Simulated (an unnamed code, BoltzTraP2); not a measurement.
# ZnSe (Stilleite): band edges, effective masses and transport

How do electrons and holes move in ZnSe (Stilleite)? Find the band edges, their curvature and the transport coefficients against doping.

Program: the unnamed code. Level of theory: DFT LDA, scalar-relativistic, plane waves, PAW. Results are calculated unless marked as measured.

**1. Starting point**

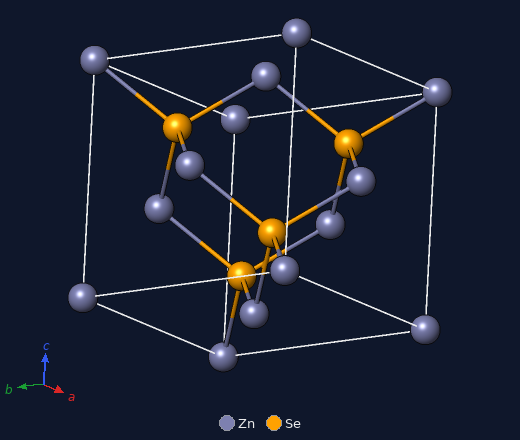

Start, viewed from a free direction; zinc blue, selenium orange. This picture shows the conventional cell, with its axes. Bonds to atoms that aren't drawn are left out. Some periodic images of atoms are drawn too.

**2. A first look on a coarse mesh**

A cheap first run: it tells metal from semiconductor and sets the mesh and the occupations of what follows.

The input, input.yaml:

```yaml
crystal:
  lattice:
    - [0.0, 2.8338, 2.8338]
    - [2.8338, 0.0, 2.8338]
    - [2.8338, 2.8338, 0.0]
  atoms:
    - { symbol: Zn, position: [0.0, 0.0, 0.0] }
    - { symbol: Se, position: [0.75, 0.75, 0.75] }
kpoints:
  mp_grid: { grid: [6, 6, 6] }
hamiltonian:
  xc: lda
scf:
  occupations: { method: gaussian, width: 0.05 }
output:
  forces: true
  stress: true
  eigenvalues: true
```

The run is started by

```sh
dft run input.yaml --threads 4 --pin off --max-ram 9216MiB --backend cpu --events-out ev --progress --plain --runs-dir out
```

Numbers of over 12 decimals in the logs are rounded to 6 here.

The program printed:

```text
Engine: dft, aarch64-unknown-linux-gnu
Pseudopotentials: kind: paw
Pseudopotential: Zn, paw, valence charge 12, recommended cutoff 420 eV (normal), Zn.paw
Pseudopotential: Se, paw, valence charge 16, recommended cutoff 420 eV (normal), Se.paw
Functional definition: SPW92
  exchange = slater_x
  correlation = pw_c
Crystal: 2 atoms, lattice volume = 45.513 Å³
Basis set: ecut = 420 eV, 893 PW (Γ)
Bands: 18, of which v1, the nominal top of the filled ones, is band 14 counted from 1 (13 counted from 0)
Symmetry: 24 space group operations
Space group: F-43m (ITA 216), of the structure as read, at distance tolerance 3.6e-5 Å
k-points: 16 of 216 (time reversal used)
Non-local potential: Zn, projectors of the file, l = 0: 2, l = 1: 2, l = 2: 3, l = 3: 1
Non-local potential: Se, projectors of the file, l = 0: 2, l = 1: 2, l = 2: 3, l = 3: 1
PAW form: soft (Blöchl's): semilocal exchange-correlation on the pseudo side does not see the compensation charge
PAW frozen core: Zn, regenerated for the run's functional, and the local potential with it (the file was generated under x = pbe(κ = 0.804, μ = 0.219515), c = pbe(β = 0.066725))
PAW frozen core: Se, regenerated for the run's functional, and the local potential with it (the file was generated under x = pbe(κ = 0.804, μ = 0.219515), c = pbe(β = 0.066725))
PAW one-centre angular grid: Zn, 590 points (default); XC on 64 Gauss nodes
PAW one-centre angular grid: Se, 590 points (default); XC on 64 Gauss nodes
Initial density: superposition of atomic densities (neutral atoms: chi_scale 0, normalization atom), corrected by the library's trained network
Initial wavefunctions: pseudopotential atomic-orbital guess
Functional: x = slater, c = lda
SCF iter   1: F=—  HF=-8630.820137 eV  |F-HF|=—  |Δ(HF+E_count)|=         —  Δρ=5.22e-3  dr2=7.22e-3  ethr=1.77e-3  ⟨swp⟩=5.9  Hψ=1446  notcnv=0
preconditioner: auto → none  [insulator: Δε(μ)=0.994 eV  Ē_g=11.849 eV  σ=0.050 eV  W_gap=1.00  n_scr=14 (ndim 8)  ℏωp=23.4 eV  f_vac=0.121  D(μ)=0.00/eV (n_scr^D=0)  ε∞_Penn≈4.9]
SCF iter   2: F=—  HF=-8630.817934 eV  |F-HF|=—  |Δ(HF+E_count)|=   2.20e-3  Δρ=1.99e-3  dr2=8.66e-4  ethr=2.58e-5  ⟨swp⟩=2.0  Hψ=604  notcnv=0
SCF iter   3: F=—  HF=-8630.817843 eV  |F-HF|=—  |Δ(HF+E_count)|=   9.12e-5  Δρ=1.37e-3  dr2=3.79e-4  ethr=3.09e-6  ⟨swp⟩=2.0  Hψ=416  notcnv=0
SCF iter   4: F=—  HF=-8630.817743 eV  |F-HF|=—  |Δ(HF+E_count)|=   9.97e-5  Δρ=2.55e-4  dr2=2.69e-5  ethr=1.35e-6  ⟨swp⟩=2.0  Hψ=415  notcnv=0
SCF iter   5: F=—  HF=-8630.817731 eV  |F-HF|=—  |Δ(HF+E_count)|=   1.21e-5  Δρ=2.03e-5  dr2=2.08e-7  ethr=9.59e-8  ⟨swp⟩=2.0  Hψ=416  notcnv=0
SCF iter   6: F=-8630.817731 eV  HF=-8630.817731 eV  |F-HF|=4.07e-9  |Δ(HF+E_count)|=   5.23e-8  Δρ=3.81e-6  dr2=3.84e-9  ethr=3.57e-10  ⟨swp⟩=5.0  Hψ=1278  notcnv=0
SCF 1 converged in 6 iterations: F = -8630.817731 eV  dr2 = 3.84e-9
  greatest PAW one-centre occupation: 1.000 electrons in one spin orbital (limit 2), on the Se atom at site 1 (counted from 0), in its partial waves of l = 2
SCF converged after 6 iterations
Free energy (F): -8630.817731 eV
Harris-Foulkes:  -8630.817731 eV  (|F-HF|=4.07e-9)
Internal energy: -8630.817731 eV  (E = F + TS)
E sigma→0 (E₀):  -8630.817731 eV
Fermi energy:    6.973694 eV
--- Per-component energies (eV) ---
  E_band       = -394.029506
  E_kinetic    = 250.814971
  E_local      = -4403.839647  (includes V_loc(G=0)·N_el)
  E_nonlocal   = 27.825722
  E_hartree    = 2034.053861
  E_xc         = -238.921332
  E_vxc        = -151.799842  (∫ρ·V_xc dr)
  E_paw        = -3583.582067  (= ΣΔE_a)
  E_vpaw       = -185.140773  (= ΣTr[D̂ρ^β])
  E_aug_tail   = -0.000897  (compensation charges beyond the density's cutoff)
  E_ewald      = -2720.942845
  E_core_change = 3.774504  (= ΣΔE_core)
  E_smearing   = -0.000000  (= −TS)
  E_closure    = 0.000000  (closes the sum)
  Σ components = -8630.817731   (vs F -8630.817731, Δ=0.00e0)
--- Forces (eV/Å), atoms counted from 1 ---
  atom   1  Zn    -0.00000000     0.00000000     0.00000000
  atom   2  Se     0.00000000    -0.00000000     0.00000000
  max |Σ_I F_I| component: 2.22e-16 eV/Å
--- Stress (GPa, compression-positive) ---
       -3.373422      -0.000000      -0.000000
       -0.000000      -3.373422       0.000000
       -0.000000       0.000000      -3.373422
  P = ⅓ Tr σ = -3.3734 GPa (-33.734 kbar)
--- Band table (eV; the first three rows and the last of 16) ---
  k-point 0: bands = [... 10 lower, 0.1553, 6.4577, 6.4577, 6.4577, 7.4870, 12.1709, 12.1709, 12.1709]
  k-point 1: bands = [... 10 lower, 0.1536, 4.4816, 6.2025, 6.2025, 8.8144, 12.1935, 12.5738, 12.5738]
  k-point 2: bands = [... 10 lower, 0.1616, 2.3273, 5.7723, 5.7723, 8.9472, 12.8474, 12.8474, 13.8354]
  k-point 15: bands = [... 10 lower, 0.4271, 1.6855, 3.8001, 3.8742, 10.7740, 11.1453, 14.5738, 14.9118]
```

Elapsed: 0.44 s, on 4 threads of Arm Neoverse V2, shared host; peak memory 0.3 GiB.

This step gave:

```
free energy                         : -8630.8177 eV
pressure                            : -3.373 GPa
energy per atom                     : -4315.4089 eV
volume per atom                     : 22.76 Å³
VBM k                               : 0, 0, 0
CBM k                               : 0, 0, 0
gap on the ground-state mesh        : 1.029 eV
direct gap on the ground-state mesh : 1.029 eV
```

The cell starts stretched (-3.4 GPa), and the mesh shows a gap of 1.03 eV.

**3. The cell as tabulated**

The cell keeps its given size, so that the results do not carry the functional's error in volume. Symmetry or small forces leave the ions in place.

input.yaml, the sections that differ from step 2:

```yaml
kpoints:
  mp_grid: { grid: [8, 8, 8] }
scf:
  occupations: { method: gaussian, width: 0.02 }
output:
  forces: true
  stress: true
  eigenvalues: true
  populations: true
# crystal, hamiltonian: as in step 2
```

The program printed:

```text
[...]
Crystal: 2 atoms, lattice volume = 45.513 Å³
Basis set: ecut = 420 eV, 893 PW (Γ)
Bands: 18, of which v1, the nominal top of the filled ones, is band 14 counted from 1 (13 counted from 0)
Symmetry: 24 space group operations
[...]
k-points: 29 of 512 (time reversal used)
[...]
SCF iter   1: F=—  HF=-8630.826463 eV  |F-HF|=—  |Δ(HF+E_count)|=         —  Δρ=5.35e-3  dr2=7.94e-3  ethr=1.77e-3  ⟨swp⟩=6.0  Hψ=2677  notcnv=0
[...]
SCF iter   6: F=-8630.823861 eV  HF=-8630.823861 eV  |F-HF|=5.64e-9  |Δ(HF+E_count)|=   5.41e-8  Δρ=4.18e-6  dr2=4.66e-9  ethr=3.57e-10  ⟨swp⟩=5.0  Hψ=2296  notcnv=0
SCF 1 converged in 6 iterations: F = -8630.823861 eV  dr2 = 4.66e-9
[...]
SCF converged after 6 iterations
Free energy (F): -8630.823861 eV
[...]
Internal energy: -8630.823861 eV  (E = F + TS)
E sigma→0 (E₀):  -8630.823861 eV
Fermi energy:    6.969911 eV
[...]
--- Stress (GPa, compression-positive) ---
       -3.395217      -0.000000      -0.000000
       -0.000000      -3.395217       0.000000
       -0.000000       0.000000      -3.395217
  P = ⅓ Tr σ = -3.3952 GPa (-33.952 kbar)
--- Band table (eV; the first three rows and the last of 29) ---
  k-point 0: bands = [... 10 lower, 0.1559, 6.4538, 6.4538, 6.4538, 7.4856, 12.1702, 12.1702, 12.1702]
  k-point 1: bands = [... 10 lower, 0.1545, 5.0707, 6.3003, 6.3003, 8.5333, 12.0802, 12.4244, 12.4244]
  k-point 2: bands = [... 10 lower, 0.1559, 3.3368, 5.9731, 5.9731, 9.0120, 12.8032, 12.8032, 12.8548]
  k-point 28: bands = [... 10 lower, 0.4567, 1.7071, 3.6551, 3.7583, 11.8004, 11.8981, 13.2622, 14.0196]
--- Löwdin populations: 2 sites ---
  site symbol       q [e]
     0     Zn     10.7810
     1     Se     17.0164
  spilling = 0.007238 (of n_electrons = 28.000000)
```

Elapsed: 0.75 s, on 4 threads; peak memory 0.34 GiB.

Numbers from this step:

```yaml
free_energy: -8630.8239 eV
pressure: -3.395 GPa
energy_per_atom: -4315.4119 eV
gap_on_the_ground_state_mesh: 1.032 eV
direct_gap_on_the_ground_state_mesh: 1.032 eV
```

The value for the gap on the ground-state mesh stays at 1.03 eV, as in step 2 (changed since: k-mesh 8×8×8 and smearing width 0.02 eV).

**4. Bands over the whole zone**

A mesh of 20×20×20 points at fixed density shows where the extrema lie and feeds the interpolation.

input.yaml, the sections that differ from step 3:

```yaml
kpoints:
  mp_grid: { grid: [8, 8, 8] }
  band_path:
    path:
      - [[0.0, 0.0, 0.0], [-0.5, -0.5, 0.0], [-0.375, -0.375, 0.25]]
      - [[-0.375, 0.0, 0.375], [0.0, 0.0, 0.0], [0.0, 0.0, 0.5], [-0.5, -0.25, 0.25], [-0.5, -0.5, 0.0]]
    npoints: 8
scf:
  occupations: { method: gaussian, width: 0.01 }
  n_extra_bands: 8
output:
  eigenvalues: true
  boltztrap: { nscf_kmesh: [20, 20, 20] }
checkpoint:
  read: start.run
  write: ck
  compress: false
  write_wavefunctions: false
  write_every: 100000
# crystal, hamiltonian: as in step 3
```

The program printed:

```text
[...]
Crystal: 2 atoms, lattice volume = 45.513 Å³
Basis set: ecut = 420 eV, 893 PW (Γ)
Bands: 22, of which v1, the nominal top of the filled ones, is band 14 counted from 1 (13 counted from 0)
Symmetry: 24 space group operations
[...]
k-points: 29 of 512 (time reversal used)
[...]
Stability of the state it starts from, as read at its close in the unpolarized treatment: not read negative (Ritz values of 1 − χ₀K, real part plus size of imaginary part, from 1.0 to 1.7, by its mixing steps under the symmetry group of the SCF that read it)
[...]
iter 1 solved again at ethr=8.24e-8 eV; its pass at ethr=3.10e-3 eV (dr2=2.31e-5 eV) is discarded
SCF iter   1: F=—  HF=-8630.823861 eV  |F-HF|=—  |Δ(HF+E_count)|=         —  Δρ=4.19e-6  dr2=4.42e-9  ethr=8.24e-8  ⟨swp⟩=3.0  Hψ=4889  notcnv=0
eigensolver tolerance schedule: the retry pair's looser diagonalisation over-reported the residual by 5218.04 of it (diagonalisation noise at 0.16 of the residual, at the tolerance the schedule requests for it); recorded, not acted on — ethr = c·dr2/N_el stays at c = 1.0e-1
[...]
SCF iter   2: F=-8630.823861 eV  HF=-8630.823861 eV  |F-HF|=1.46e-10  |Δ(HF+E_count)|=   5.24e-9  Δρ=2.13e-6  dr2=8.00e-10  ethr=1.58e-11  ⟨swp⟩=3.5  Hψ=1716  notcnv=0
SCF 1 converged in 2 iterations: F = -8630.823861 eV  dr2 = 8.00e-10
[...]
NSCF: frozen V_eff on 50 k-points
[...]
SCF converged after 2 iterations
Free energy (F): -8630.823861 eV
[...]
Internal energy: -8630.823861 eV  (E = F + TS)
E sigma→0 (E₀):  -8630.823861 eV
Fermi energy:    6.969717 eV
[...]
--- Band table (eV; the first three rows and the last of 29) ---
  k-point 0: bands = [... 10 lower, 0.1559, 6.4538, 6.4538, 6.4538, 7.4855, 12.1702, 12.1702, 12.1702, ... 4 higher]
  k-point 1: bands = [... 10 lower, 0.1545, 5.0706, 6.3002, 6.3002, 8.5332, 12.0801, 12.4244, 12.4244, ... 4 higher]
  k-point 2: bands = [... 10 lower, 0.1558, 3.3367, 5.9731, 5.9731, 9.0119, 12.8032, 12.8032, 12.8548, ... 4 higher]
  k-point 28: bands = [... 10 lower, 0.4567, 1.7070, 3.6550, 3.7583, 11.8004, 11.8981, 13.2622, 14.0196, ... 4 higher]
```

It took 4.2 s on 4 threads; peak memory 0.38 GiB.

The electronic bands at the labelled points (eV, zero at the Fermi level of the run; v1 is the highest filled band, c1 the lowest empty one):

```
    point     v3     v2     v1    c1    c2    c3     c4
        Γ  -0.52  -0.52  -0.52  0.52  5.20  5.20   5.20
        X  -5.34  -2.72  -2.72  2.30  2.81  9.98  10.57
        U  -5.30  -3.64  -2.32  2.92  4.96  8.36   8.65
jump to K  -5.30  -3.64  -2.32  2.92  4.96  8.36   8.65
        Γ  -0.52  -0.52  -0.52  0.52  5.20  5.20   5.20
        L  -5.80  -1.39  -1.39  1.84  5.78  5.78   7.83
        W  -5.26  -3.31  -3.21  4.83  4.93  6.29   7.05
        X  -5.34  -2.72  -2.72  2.30  2.81  9.98  10.57
```

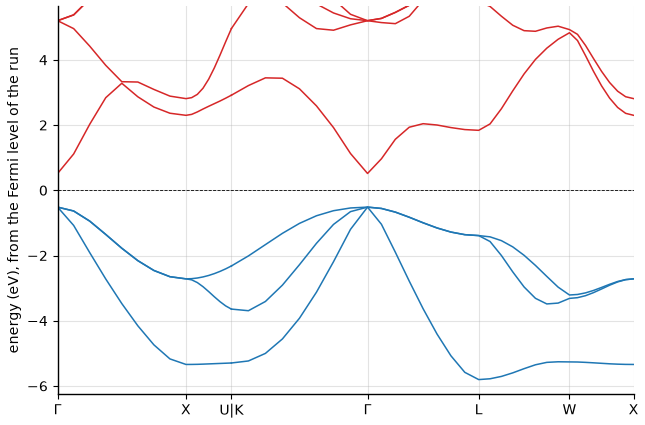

Electronic bands along the path; lines of filled and empty bands in two colours.

The path shows a direct gap of 1.03 eV (valence top at Γ, conduction bottom at Γ).

**5. Curvature at the band edges**

Central differences along 13 directions give the curvature at each extremum. Two step lengths are used, which the caption names.

input.yaml, the sections that differ from step 4:

```yaml
kpoints:
  mp_grid: { grid: [8, 8, 8] }
output:
  eigenvalues: true
  eigenstates:
    kpoints:
      - [0.0, 0.0, 0.0]
      - [0.0, 0.003608106, 0.003608106]
      - [0.003608106, 0.0, 0.003608106]
      - [0.003608106, 0.003608106, 0.0]
      - [0.002551316, 0.002551316, 0.005102633]
      - [-0.002551316, 0.002551316, 0.0]
      - [0.002551316, 0.005102633, 0.002551316]
      - [-0.002551316, 0.0, 0.002551316]
      [... 98 more points cut here ...]
# crystal, hamiltonian, scf, checkpoint: as in step 4
```

The program printed:

```text
[...]
Crystal: 2 atoms, lattice volume = 45.513 Å³
Basis set: ecut = 420 eV, 893 PW (Γ)
Bands: 22, of which v1, the nominal top of the filled ones, is band 14 counted from 1 (13 counted from 0)
Symmetry: 24 space group operations
[...]
k-points: 29 of 512 (time reversal used)
[...]
SCF iter   2: F=-8630.823861 eV  HF=-8630.823861 eV  |F-HF|=1.46e-10  |Δ(HF+E_count)|=   5.24e-9  Δρ=2.13e-6  dr2=8.00e-10  ethr=1.58e-11  ⟨swp⟩=3.5  Hψ=1716  notcnv=0
SCF 1 converged in 2 iterations: F = -8630.823861 eV  dr2 = 8.00e-10
[...]
SCF converged after 2 iterations
Free energy (F): -8630.823861 eV
[...]
Internal energy: -8630.823861 eV  (E = F + TS)
E sigma→0 (E₀):  -8630.823861 eV
Fermi energy:    6.969717 eV
[...]
--- Band table (eV; the first three rows and the last of 29) ---
  k-point 0: bands = [... 10 lower, 0.1559, 6.4538, 6.4538, 6.4538, 7.4855, 12.1702, 12.1702, 12.1702, ... 4 higher]
  k-point 1: bands = [... 10 lower, 0.1545, 5.0706, 6.3002, 6.3002, 8.5332, 12.0801, 12.4244, 12.4244, ... 4 higher]
  k-point 2: bands = [... 10 lower, 0.1558, 3.3367, 5.9731, 5.9731, 9.0119, 12.8032, 12.8032, 12.8548, ... 4 higher]
  k-point 28: bands = [... 10 lower, 0.4567, 1.7070, 3.6550, 3.7583, 11.8004, 11.8981, 13.2622, 14.0196, ... 4 higher]
```

Wall time 2 s (4 threads); peak memory 0.33 GiB; 7.2 s of CPU time.

Numbers from this step:

```yaml
gap: 1.032 eV
least_direct_gap_at_the_extrema: 1.032 eV
```

Principal masses from central differences at 0.008 and 0.03 1/Å; none where several bands meet, where no mass tensor could be fitted or where the gap at the point is too small for a parabola. Band extrema:

```
      band  point  k1  k2  k3  valleys in the zone  degeneracy  E - E_VBM (eV)  direct gap there (eV)  m1 (m_e)  m2 (m_e)  m3 (m_e)  DOS mass of one valley (m_e)  conductivity mass (m_e)  non-parabolicity (1/eV)
conduction      Γ   0   0   0                    1           1           1.032                  1.032    0.0785    0.0785    0.0785                        0.0785                   0.0785                     0.98
   valence      Γ   0   0   0                    1           3               0                  1.032         -         -         -                             -                        -                        -
```

Cartesian directions of the cell. Directional masses, by row:

```
      band  point  branch from the edge  offset from the edge (eV)  m along 100 (m_e)  m along 010 (m_e)  m along 001 (m_e)  m along 110 (m_e)  m along 101 (m_e)  m along 011 (m_e)  m along 111 (m_e)
conduction      Γ                     1                          0             0.0785             0.0785             0.0785             0.0785             0.0785             0.0785             0.0785
   valence      Γ                     1                          0              0.592              0.592              0.592               3.24               3.24               3.24                1.3
   valence      Γ                     2                          0              0.592              0.592              0.592              0.592              0.592              0.592                1.3
   valence      Γ                     3                          0             0.0818             0.0818             0.0818             0.0736             0.0736             0.0736             0.0712
```

Band alignment, in eV, zero at the valence-band maximum:

```
              energy (eV)
conduction Γ         1.03
   valence Γ         0.00
   valence Γ         0.00
   valence Γ         0.00
```

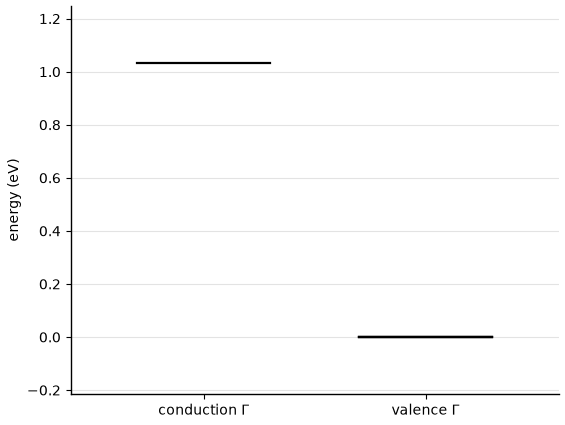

Band alignment.

The refined gap is 1.032 eV, within a few meV of the value on the ground-state mesh. The valence top is threefold here, which spin–orbit coupling would split.

(Continued in part 2 of 3.)

[Launcher and loader lines and one remark on files are left out of these logs.]

[Logs are printed without paths, hosts, clocks, repeated set-up lines and the standing remarks that a program may print on its own settings, such as how far it seeks lower states.]

[Hosts, paths, dates, database ids (printed as entryN), source tags and the programs' standing remarks are cut or masked in the printed files.]
